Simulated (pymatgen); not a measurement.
# Replacing Mg by Co in LiMg: what the powder lines tell

LiMg (space group Cmmm, No. 65), a = 3.449 Å, b = 4.924 Å and c = 4.888 Å (computed by DFT). Kinematic patterns for neutrons of 1.225 Å, with 40 % of the Mg atoms replaced at random by Co. Each pattern is scaled to its strongest line.

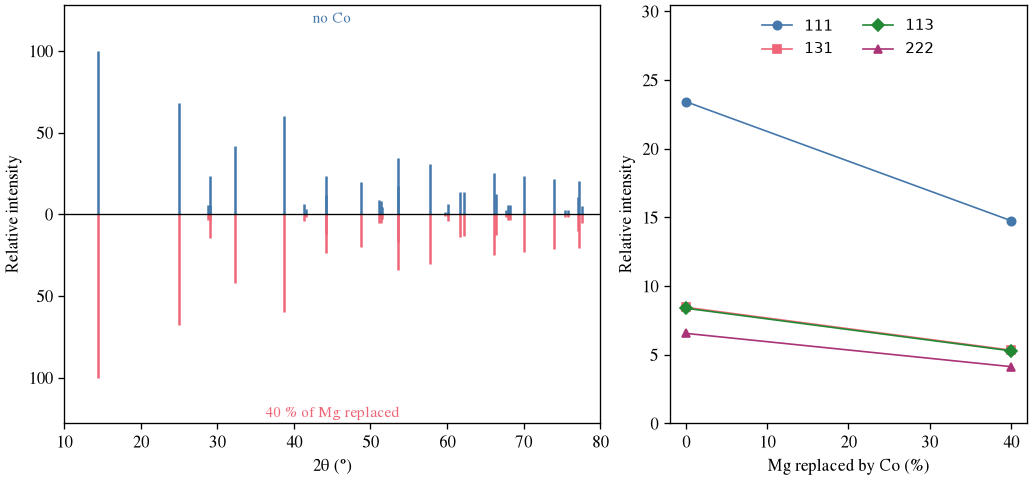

(111) at 29.00° changes most, from 23 % of the strongest line to 15 %. For neutrons Mg has a scattering length of 5.4 fm and Co one of 2.5 fm, so the site's average goes to 4.2 fm. The cell was kept fixed, so the lines stay where they are; in a real solid solution the lattice constants would change too and shift them. The run says nothing on whether this crystal structure is the stable one.

Wall times of the underlying runs (pymatgen, neutron powder pattern, LiMg): 2 runs, 1.3 s each, on 1 thread of Arm Neoverse V2, shared host.
